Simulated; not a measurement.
## Ge: geometry relaxation (part 1 of 2)

The run: geometry relaxation of Ge (P6₃/mcm, 12 atoms in the cell). Method and program: DFT PBE, scalar-relativistic, plane waves, PAW, no spin polarisation.

The structure was made by a generator, so it may or may not be a known phase.

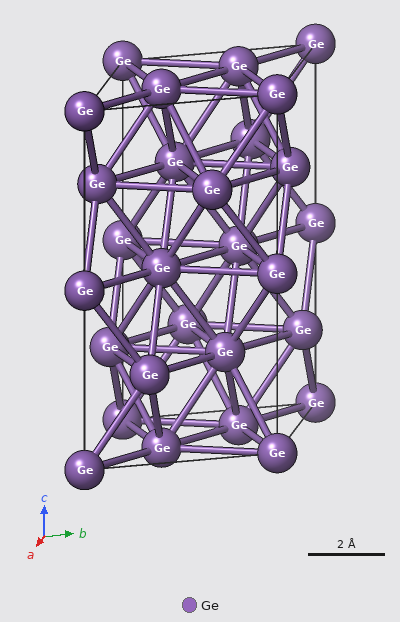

**Figure 1.** The input geometry (ball-and-stick view of the cell of the calculation, seen slightly off an axis). An atom can appear more than once, as a periodic image. Near neighbours in the periodic cell (some may lie outside the picture): Ge has 12 Ge at 3.03 to 3.15 Å.

**Input file**
```yaml
crystal:
  lattice:
    - [5.38407884, 0.0, 0.0]
    - [-2.69203942, 4.66274906, 0.0]
    - [0.0, 0.0, 9.77712877]
  atoms:
    - { symbol: Ge, position: [0.0, 0.0, 0.5] }
    - { symbol: Ge, position: [0.0, 0.0, 0.0] }
    - { symbol: Ge, position: [0.33333333, 0.66666667, 0.5] }
    - { symbol: Ge, position: [0.66666667, 0.33333333, 0.0] }
    - { symbol: Ge, position: [0.33748743, 0.33748743, 0.75] }
    - { symbol: Ge, position: [0.0, 0.33748743, 0.25] }
    - { symbol: Ge, position: [0.33748743, 0.0, 0.25] }
    - { symbol: Ge, position: [0.66251257, 0.0, 0.75] }
    - { symbol: Ge, position: [0.0, 0.66251257, 0.75] }
    - { symbol: Ge, position: [0.66251257, 0.66251257, 0.25] }
    - { symbol: Ge, position: [0.33333333, 0.66666667, 0.0] }
    - { symbol: Ge, position: [0.66666667, 0.33333333, 0.5] }
basis:
  ecutwfc: 420
kpoints:
  mp_grid: { grid: [12, 12, 4] }
hamiltonian:
  xc: pbe
scf:
  occupations: { method: gaussian, width: 0.1 }
output:
  forces: true
  stress: true
  eigenvalues: true
relax:
  adjacent_minimum: "off"
  f_tol: 0.01
  max_steps: 80
  cell: { stress_tol: 0.05 }
```

Command:
```bash
dft run input.yaml --threads 1 --pin off --max-ram 2560MiB --backend cpu --events-out ev --progress --plain --runs-dir out
```

**Output**
```
Engine: dft, x86_64-unknown-linux-gnu
Pseudopotentials: kind: paw
Pseudopotential: Ge, paw, valence charge 14, recommended cutoff 420 eV (normal), Ge.paw
Functional definition: PBE
  parameter kappa = 0.804
  parameter beta = 0.06672455060314922
  exchange = pbe_x(kappa = kappa, mu = beta*pi^2/3)
  correlation = pbe_c(beta = beta)
Crystal: 12 atoms, lattice volume = 245.451 Å³
Basis set: ecut = 420 eV, 4791 PW (Γ), exchange–correlation on 72×72×144 points (8 copies of the dense FFT grid, shifted against one another)
Bands: 101, of which v1, the nominal top of the filled ones, is band 84 counted from 1 (83 counted from 0)
Symmetry: 24 space group operations
Space group: P63/mcm (ITA 193), of the structure as read, at distance tolerance 6.3e-5 Å
k-points: 57 of 576
Non-local potential: Ge, projectors of the file, l = 0: 2, l = 1: 2, l = 2: 3, l = 3: 1
PAW form: soft (Blöchl's): semilocal exchange-correlation on the pseudo side does not see the compensation charge
PAW one-centre angular grid: Ge, 590 points (default); XC on 64 Gauss nodes
Initial density: superposition of atomic densities (neutral atoms: chi_scale 0, normalization atom), corrected by the library's trained network
Initial wavefunctions: pseudopotential atomic-orbital guess
Functional: x = pbe(κ = 0.804, μ = 0.2195149727645171), c = pbe(β = 0.06672455060314922)
SCF iter   1: F=—  HF=-51535.669519 eV  |F-HF|=—  |Δ(HF+E_count)|=         —  Δρ=9.25e-4  dr2=1.64e-3  ethr=1.77e-3  ⟨swp⟩=5.5  Hψ=19746  notcnv=0  defer=20
preconditioner: auto → Kerker (q_TF=auto, 2.561 Å⁻¹)  [metal: Δε(μ)=0.024 eV  Ē_g=21.705 eV  σ=0.100 eV  W_gap=0.14  n_scr=66 (ndim 8)  ℏωp=30.7 eV  f_vac=0.000  D(μ)=5.54/eV (n_scr^D=36)]
SCF iter   2: F=—  HF=-51535.666069 eV  |F-HF|=—  |Δ(HF+E_count)|=   3.45e-3  Δρ=6.27e-4  dr2=7.79e-4  ethr=9.79e-7  ⟨swp⟩=2.0  Hψ=10409  notcnv=0  defer=28
SCF iter   3: F=—  HF=-51535.666103 eV  |F-HF|=—  |Δ(HF+E_count)|=   3.32e-5  Δρ=3.55e-4  dr2=3.19e-4  ethr=4.63e-7  ⟨swp⟩=2.0  Hψ=8790  notcnv=0  defer=28
SCF iter   4: F=—  HF=-51535.666186 eV  |F-HF|=—  |Δ(HF+E_count)|=   8.32e-5  Δρ=1.41e-4  dr2=2.38e-5  ethr=1.90e-7  ⟨swp⟩=3.0  Hψ=10364  notcnv=0  defer=28
SCF iter   5: F=—  HF=-51535.665894 eV  |F-HF|=—  |Δ(HF+E_count)|=   2.92e-4  Δρ=3.00e-5  dr2=1.61e-6  ethr=1.42e-8  ⟨swp⟩=2.0  Hψ=10053  notcnv=0  defer=28
SCF iter   6: F=-51535.665894 eV  HF=-51535.665894 eV  |F-HF|=3.66e-8  |Δ(HF+E_count)|=   2.47e-7  Δρ=4.88e-6  dr2=4.14e-8  ethr=5.95e-11  ⟨swp⟩=5.9  Hψ=26057  notcnv=0
SCF 1 converged in 6 iterations: F = -51535.665894 eV  dr2 = 4.14e-8
  greatest PAW one-centre occupation: 0.998 electrons in one spin orbital (limit 2), on the Ge atom at site 8 (counted from 0), in its partial waves of l = 2
relax step   1: F+E_penalty+E_count = -51535.66589437 eV  Δ(F+E_penalty+E_count) = +0.000e0 eV  max|allowed force component| = 4.808e-2 eV/Å  Δτ_max = 0.0000 Å  P = -2.644 GPa  Ω = 245.451 Å³  (6 SCF iters, dr2 threshold 1.00e-7 eV, accepted)
Crystal: 12 atoms, lattice volume = 228.620 Å³
Basis set: ecut = 420 eV, 4407 PW (Γ), exchange–correlation on 72×72×144 points (8 copies of the dense FFT grid, shifted against one another)
Initial density: handed on by an earlier stage of this run
Initial wavefunctions: those handed on with the density
iter 1 solved again at ethr=2.11e-6 eV; its pass at ethr=3.10e-3 eV (dr2=3.55e-3 eV) is discarded
SCF iter   1: F=—  HF=-51535.805501 eV  |F-HF|=—  |Δ(HF+E_count)|=         —  Δρ=1.34e-3  dr2=3.90e-3  ethr=2.11e-6  ⟨swp⟩=2.3  Hψ=30079  notcnv=0
preconditioner: auto → Kerker (q_TF=auto, 2.592 Å⁻¹)  [metal: Δε(μ)=0.007 eV  Ē_g=21.901 eV  σ=0.100 eV  W_gap=0.04  n_scr=68 (ndim 8)  ℏωp=31.8 eV  f_vac=0.000  D(μ)=5.29/eV (n_scr^D=36)]
SCF iter   2: F=—  HF=-51535.805559 eV  |F-HF|=—  |Δ(HF+E_count)|=   5.77e-5  Δρ=8.79e-4  dr2=1.71e-3  ethr=2.11e-6  ⟨swp⟩=1.0  Hψ=5789  notcnv=0
SCF iter   3: F=—  HF=-51535.805538 eV  |F-HF|=—  |Δ(HF+E_count)|=   2.11e-5  Δρ=1.81e-4  dr2=6.84e-5  ethr=1.02e-6  ⟨swp⟩=3.0  Hψ=10768  notcnv=0
SCF iter   4: F=—  HF=-51535.805381 eV  |F-HF|=—  |Δ(HF+E_count)|=   1.56e-4  Δρ=6.86e-5  dr2=8.35e-6  ethr=4.07e-8  ⟨swp⟩=2.0  Hψ=10550  notcnv=0
SCF iter   5: F=-51535.805386 eV  HF=-51535.805386 eV  |F-HF|=4.96e-7  |Δ(HF+E_count)|=   5.00e-6  Δρ=1.22e-5  dr2=3.89e-7  ethr=7.14e-10  ⟨swp⟩=6.4  Hψ=22083  notcnv=0
SCF 2 converged in 5 iterations: F = -51535.805386 eV  dr2 = 3.89e-7
relax step   2: F+E_penalty+E_count = -51535.80538566 eV  Δ(F+E_penalty+E_count) = -1.395e-1 eV  max|allowed force component| = 1.830e-2 eV/Å  Δτ_max = 0.0168 Å  P = +1.607 GPa  Ω = 228.620 Å³  energy of the carried Pulay correction = +3.003e-3 eV  (5 SCF iters, dr2 threshold 1.20e-6 eV, accepted)
Crystal: 12 atoms, lattice volume = 233.697 Å³
Basis set: ecut = 420 eV, 4587 PW (Γ), exchange–correlation on 72×72×144 points (8 copies of the dense FFT grid, shifted against one another)
iter 1 solved again at ethr=1.69e-7 eV; its pass at ethr=3.10e-3 eV (dr2=2.84e-4 eV) is discarded
SCF iter   1: F=—  HF=-51535.837844 eV  |F-HF|=—  |Δ(HF+E_count)|=         —  Δρ=4.12e-4  dr2=3.05e-4  ethr=1.69e-7  ⟨swp⟩=2.9  Hψ=28544  notcnv=0  defer=1
preconditioner: auto → Kerker (q_TF=auto, 2.582 Å⁻¹)  [metal: Δε(μ)=0.003 eV  Ē_g=21.857 eV  σ=0.100 eV  W_gap=0.02  n_scr=68 (ndim 8)  ℏωp=31.5 eV  f_vac=0.000  D(μ)=6.19/eV (n_scr^D=36)]
SCF iter   2: F=—  HF=-51535.837681 eV  |F-HF|=—  |Δ(HF+E_count)|=   1.63e-4  Δρ=2.69e-4  dr2=1.28e-4  ethr=1.69e-7  ⟨swp⟩=1.0  Hψ=5757  notcnv=0
SCF iter   3: F=—  HF=-51535.837690 eV  |F-HF|=—  |Δ(HF+E_count)|=   8.37e-6  Δρ=5.67e-5  dr2=7.82e-6  ethr=7.63e-8  ⟨swp⟩=3.0  Hψ=10776  notcnv=0
SCF iter   4: F=-51535.837685 eV  HF=-51535.837685 eV  |F-HF|=2.11e-7  |Δ(HF+E_count)|=   4.59e-6  Δρ=1.90e-5  dr2=6.59e-7  ethr=7.14e-10  ⟨swp⟩=3.4  Hψ=23154  notcnv=0
SCF 3 converged in 4 iterations: F = -51535.837685 eV  dr2 = 6.59e-7
  greatest PAW one-centre occupation: 0.998 electrons in one spin orbital (limit 2), on the Ge atom at site 7 (counted from 0), in its partial waves of l = 2
relax step   3: F+E_penalty+E_count = -51535.83768547 eV  Δ(F+E_penalty+E_count) = -3.230e-2 eV  max|allowed force component| = 1.131e-2 eV/Å  Δτ_max = 0.0018 Å  P = +0.178 GPa  Ω = 233.697 Å³  energy of the carried Pulay correction = +2.075e-3 eV  (4 SCF iters, dr2 threshold 1.20e-6 eV, accepted)
Crystal: 12 atoms, lattice volume = 234.250 Å³
iter 1 solved again at ethr=3.80e-7 eV; its pass at ethr=3.10e-3 eV (dr2=6.38e-4 eV) is discarded
SCF iter   1: F=—  HF=-51535.842500 eV  |F-HF|=—  |Δ(HF+E_count)|=         —  Δρ=4.29e-4  dr2=6.21e-4  ethr=3.80e-7  ⟨swp⟩=2.2  Hψ=25767  notcnv=0
preconditioner: auto → Kerker (q_TF=auto, 2.581 Å⁻¹)  [metal: Δε(μ)=0.006 eV  Ē_g=21.839 eV  σ=0.100 eV  W_gap=0.03  n_scr=68 (ndim 8)  ℏωp=31.4 eV  f_vac=0.000  D(μ)=7.12/eV (n_scr^D=36)]
SCF iter   2: F=—  HF=-51535.842303 eV  |F-HF|=—  |Δ(HF+E_count)|=   1.98e-4  Δρ=2.92e-4  dr2=2.89e-4  ethr=3.70e-7  ⟨swp⟩=1.0  Hψ=5757  notcnv=0
SCF iter   3: F=—  HF=-51535.842228 eV  |F-HF|=—  |Δ(HF+E_count)|=   7.49e-5  Δρ=4.19e-5  dr2=3.87e-6  ethr=1.72e-7  ⟨swp⟩=2.0  Hψ=7099  notcnv=0
SCF iter   4: F=-51535.842226 eV  HF=-51535.842226 eV  |F-HF|=1.04e-8  |Δ(HF+E_count)|=   1.37e-6  Δρ=1.77e-5  dr2=5.73e-7  ethr=6.08e-10  ⟨swp⟩=7.1  Hψ=22771  notcnv=0
SCF 4 converged in 4 iterations: F = -51535.842226 eV  dr2 = 5.73e-7
relax step   4: F+E_penalty+E_count = -51535.84222637 eV  Δ(F+E_penalty+E_count) = -4.541e-3 eV  max|allowed force component| = 4.659e-4 eV/Å  Δτ_max = 0.0040 Å  P = +0.034 GPa  Ω = 234.250 Å³  energy of the carried Pulay correction = +1.975e-3 eV  (4 SCF iters, dr2 threshold 1.02e-6 eV, accepted)
Crystal: 12 atoms, lattice volume = 234.372 Å³
iter 1 solved again at ethr=2.25e-9 eV; its pass at ethr=3.10e-3 eV (dr2=3.78e-6 eV) is discarded
SCF iter   1: F=—  HF=-51535.842383 eV  |F-HF|=—  |Δ(HF+E_count)|=         —  Δρ=4.16e-5  dr2=4.97e-6  ethr=2.25e-9  ⟨swp⟩=3.0  Hψ=23839  notcnv=0
preconditioner: auto → Kerker (q_TF=auto, 2.581 Å⁻¹)  [metal: Δε(μ)=0.003 eV  Ē_g=21.837 eV  σ=0.100 eV  W_gap=0.01  n_scr=68 (ndim 8)  ℏωp=31.4 eV  f_vac=0.000  D(μ)=7.06/eV (n_scr^D=36)]
SCF iter   2: F=—  HF=-51535.842267 eV  |F-HF|=—  |Δ(HF+E_count)|=   1.16e-4  Δρ=2.67e-5  dr2=2.01e-6  ethr=2.25e-9  ⟨swp⟩=1.2  Hψ=5773  notcnv=0
SCF iter   3: F=—  HF=-51535.842267 eV  |F-HF|=—  |Δ(HF+E_count)|=   2.85e-7  Δρ=8.42e-6  dr2=1.75e-7  ethr=1.20e-9  ⟨swp⟩=2.0  Hψ=10426  notcnv=0
SCF iter   4: F=—  HF=-51535.842266 eV  |F-HF|=—  |Δ(HF+E_count)|=   1.47e-7  Δρ=2.68e-6  dr2=1.07e-8  ethr=1.04e-10  ⟨swp⟩=2.0  Hψ=10565  notcnv=0
SCF iter   5: F=-51535.842266 eV  HF=-51535.842266 eV  |F-HF|=1.56e-9  |Δ(HF+E_count)|=   6.22e-9  Δρ=6.90e-7  dr2=9.13e-10  ethr=4.85e-12  ⟨swp⟩=4.9  Hψ=17775  notcnv=0
SCF 5 converged in 5 iterations: F = -51535.842266 eV  dr2 = 9.13e-10
  greatest PAW one-centre occupation: 0.998 electrons in one spin orbital (limit 2), on the Ge atom at site 9 (counted from 0), in its partial waves of l = 2
relax step   5: F+E_penalty+E_count = -51535.84226640 eV  Δ(F+E_penalty+E_count) = -4.002e-5 eV  max|allowed force component| = 6.894e-5 eV/Å  Δτ_max = 0.0002 Å  P = +0.002 GPa  Ω = 234.372 Å³  energy of the carried Pulay correction = +1.953e-3 eV  (5 SCF iters, dr2 threshold 8.15e-9 eV, accepted)
Initial wavefunctions: pseudopotential atomic-orbital guess (no wavefunctions were taken with the density)
iter 1 solved again at ethr=4.30e-8 eV; its pass at ethr=3.10e-3 eV (dr2=7.22e-5 eV) is discarded
SCF iter   1: F=—  HF=-51535.837041 eV  |F-HF|=—  |Δ(HF+E_count)|=         —  Δρ=5.24e-4  dr2=1.39e-5  ethr=4.30e-8  ⟨swp⟩=2.4  Hψ=31481  notcnv=0
preconditioner: auto → Kerker (q_TF=auto, 2.581 Å⁻¹)  [metal: Δε(μ)=0.003 eV  Ē_g=21.837 eV  σ=0.100 eV  W_gap=0.02  n_scr=68 (ndim 8)  ℏωp=31.4 eV  f_vac=0.000  D(μ)=7.06/eV (n_scr^D=36)]
SCF iter   2: F=—  HF=-51535.839391 eV  |F-HF|=—  |Δ(HF+E_count)|=   2.35e-3  Δρ=2.67e-4  dr2=4.32e-6  ethr=8.25e-9  ⟨swp⟩=2.0  Hψ=10189  notcnv=0
SCF iter   3: F=—  HF=-51535.840176 eV  |F-HF|=—  |Δ(HF+E_count)|=   7.85e-4  Δρ=4.79e-5  dr2=1.48e-7  ethr=2.57e-9  ⟨swp⟩=2.0  Hψ=10064  notcnv=0
SCF iter   4: F=—  HF=-51535.840202 eV  |F-HF|=—  |Δ(HF+E_count)|=   2.57e-5  Δρ=4.87e-6  dr2=1.76e-8  ethr=8.81e-11  ⟨swp⟩=2.0  Hψ=9177  notcnv=0
SCF iter   5: F=—  HF=-51535.840202 eV  |F-HF|=—  |Δ(HF+E_count)|=   1.68e-7  Δρ=4.78e-7  dr2=6.56e-10  ethr=1.04e-11  ⟨swp⟩=2.0  Hψ=10562  notcnv=0
SCF iter   6: F=-51535.840202 eV  HF=-51535.840202 eV  |F-HF|=2.91e-11  |Δ(HF+E_count)|=  8.73e-11  Δρ=2.10e-7  dr2=9.91e-11  ethr=1.00e-12  ⟨swp⟩=4.1  Hψ=17132  notcnv=0
SCF 6 converged in 6 iterations: F = -51535.840202 eV  dr2 = 9.91e-11
relax step   6: F+E_penalty+E_count = -51535.84020198 eV  Δ(F+E_penalty+E_count) = +2.064e-3 eV  max|allowed force component| = 6.797e-5 eV/Å  Δτ_max = 0.0000 Å  P = +0.009 GPa  Ω = 234.372 Å³  stress off target by 1.37e-2 GPa  SCF on the basis re-selected at this cell (its energy is not comparable with the rows above)  (6 SCF iters)
```

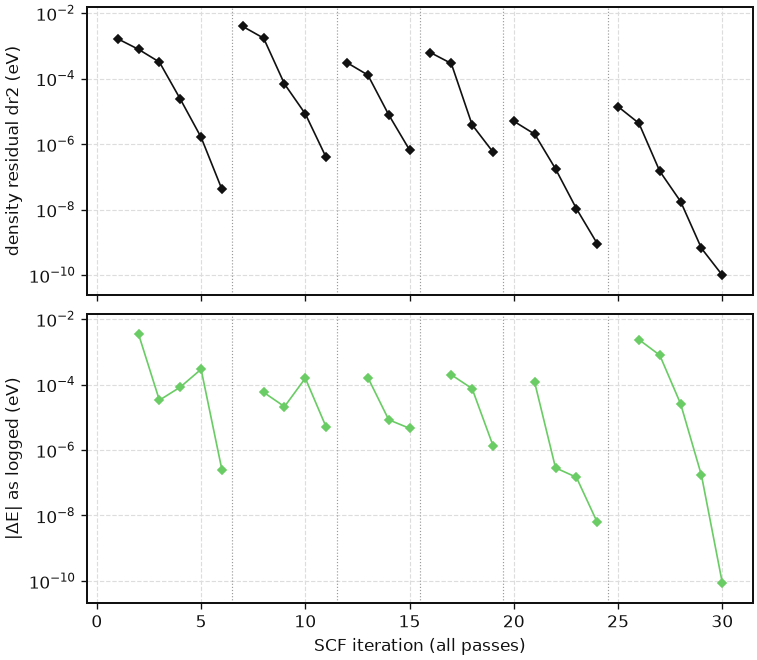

**Figure 2.** Convergence of the self-consistent field: density residual dr2 and size of the energy change against the SCF iteration. The dotted lines part the SCF passes of the relaxation: geometry steps, rejected trials and re-solves on a re-selected basis. The 6 passes take 4 to 6 iterations each, 30 in all.

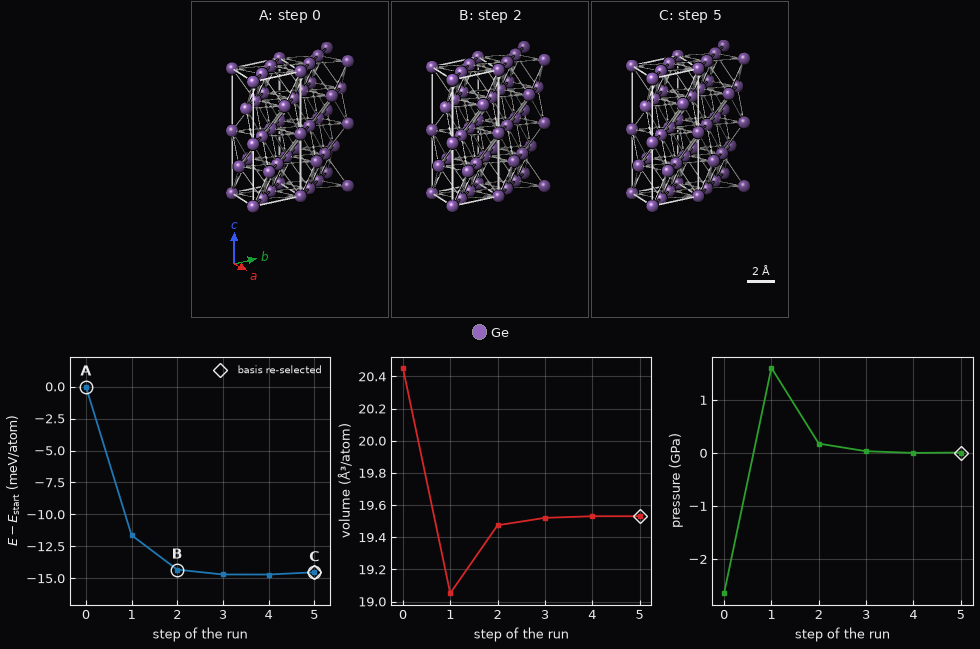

**Figure 3.** Frames of the relaxation (ball-and-stick view of the cell of the calculation, repeated 1 × 2 × 1, seen slightly off an axis) above the curves, on which the letters mark them (the first geometry is step 0 here and step 1 in the log).

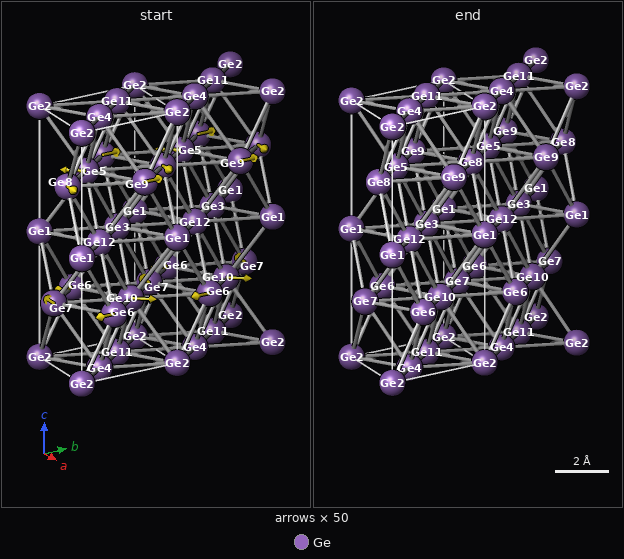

**Figure 4.** Before (left) and after (right) the relaxation, at one scale (ball-and-stick view of the cell of the calculation, repeated 1 × 2 × 1, seen slightly off an axis). The yellow arrows give the displacements (without the part carried along by the change of the cell), magnified 50 times. The largest moves relative to the cell, 0.022 Å, are those of Ge5, Ge6, Ge7, Ge8, Ge9 and Ge10. Cell: a = b 5.384 → 5.205 Å (−3.3 %), c 9.777 → 9.990 Å (+2.2 %). Volume −4.5 %. Among the contacts that change: Ge5–Ge8 3.147 → 3.005 Å, Ge1–Ge12 3.108 → 3.005 Å, Ge10–Ge11 3.026 → 3.041 Å, Ge1–Ge10 3.046 → 3.041 Å. The space group (tolerance 0.01 Å) goes from P6_3/mcm (No. 193) to P6_3/mmc (No. 194). Over 4 geometry steps the energy falls by 14.7 meV per atom. Largest force component: 0.048 eV/Å at the start, under 0.0001 eV/Å at the end. Pressure: −2.64 GPa at the start and 0.01 GPa at the end. A last SCF at the same geometry on a re-selected plane-wave basis shifts the energy by +0.2 meV per atom. (Atoms are counted from 1 in the order of the input.)

```
basis re-selected at this cell: Δ(F+E_penalty+E_count) = +2.064e-3 eV, ΔP = +0.007 GPa vs the last step (what re-selecting the basis moved, of the pressure what is left beyond the Pulay correction that the steps carried, after the strain that the cell walked since its last selection, with what the two solves' SCF thresholds leave and, on support functions, any second-order correction that the steps lacked; it is no measure of the basis error at this ecutwfc). This SCF's stress stands 1.37e-2 GPa from its target on what of the cell is left free (relax.cell.stress_tol is 5.00e-2 GPa) and its largest allowed force component is 6.80e-5 eV/Å (relax.f_tol is 1.00e-2 eV/Å): within both
SCF converged after 6 iterations
Free energy (F): -51535.840202 eV
Harris-Foulkes:  -51535.840202 eV  (|F-HF|=2.91e-11)
Internal energy: -51535.804903 eV  (E = F + TS)
E sigma→0 (E₀):  -51535.822552 eV
Entropy (-TS):   -0.035299 eV (-2.942 meV/atom)
Fermi energy:    10.624442 eV
```

Cost: the PBE cell relaxation behind this (12 atoms in its input) took 12 min on one thread of Intel Xeon at 2.5 GHz (Skylake/Cascade Lake), with a peak memory of 1.2 GiB. The host was shared, and the program was a development build.
